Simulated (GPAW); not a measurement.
The Se K edge of atom 1 in MgSe (F-43m), with 4 Mg at 2.57 Å (tetrahedral, site symmetry -43m), was computed in 2 ways: full core hole (charged cell) and no core hole. Program and functional: GPAW, LDA, Gaussian full width 2.33 eV up to 4 eV, rising linearly to 3.5 eV at 25 eV; cells of 2 and 12 atoms (the run without a hole in the smaller).

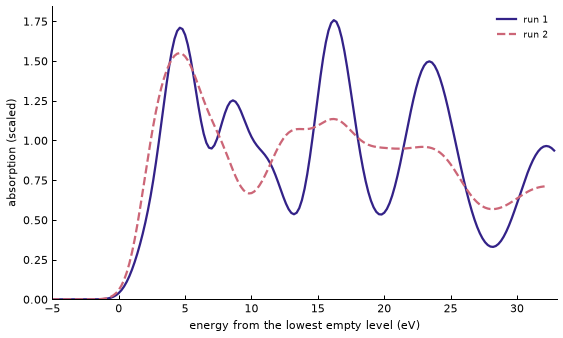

Each run is counted from its own lowest empty level or Fermi level and scaled to a mean of 1 over its first 20 eV.

Q: Which run is which?

Run 1: no core hole (area from −2 to 6 eV 5.6, main maxima 4.6 eV (1.71), 8.6 eV (1.25), 16.2 eV (1.76) and 23.4 eV (1.50)). Run 2: full core hole (charged cell) (area from −2 to 6 eV 6.1, main maxima 4.6 eV (1.55) and 16.2 eV (1.14)). With each curve scaled to its own mean, the area from −2 to 6 eV with the hole is 6.1 against 5.6, and the centre of weight from −1 to 20 eV moves by -0.2 eV (first and strongest maxima below 20 eV: 4.6 eV (1.71), 8.6 eV (1.25) and 16.2 eV (1.76) without the hole, 4.6 eV (1.55) and 16.2 eV (1.14) with it); the shape changes all the same, by 30 % r.m.s.

Wall times of the underlying runs (GPAW, LDA, MgSe, cutoff 430 eV), all on 4 MPI ranks of Arm Neoverse V2, shared host:

| run | atoms | k-mesh | spectrum's k-mesh | empty bands | core hole | wall time |
| --- | --- | --- | --- | --- | --- | --- |
| SCF | 2 | 7×7×7 | – | – | – | 3.9 s |
| core-level spectrum | 2 | 7×7×7 | 4×4×4 | 34 | – | 9.6 s |
| core-level spectrum | 12 | 2×2×2 | 3×2×3 | 189 | FCH | 2.5 min |

[Hosts, paths, dates, database ids (printed as entryN), source tags and the programs' standing remarks are cut or masked in the printed files.]

[Lists of maxima count a maximum above −3 eV only where it reaches 4 % of the highest in the window and stands out from its surroundings by 2 % of it (1.5 % where it reaches 55 %); shoulders and weaker maxima are passed over, and of the rest the first, up to two pre-edge ones and the few strongest are named.]
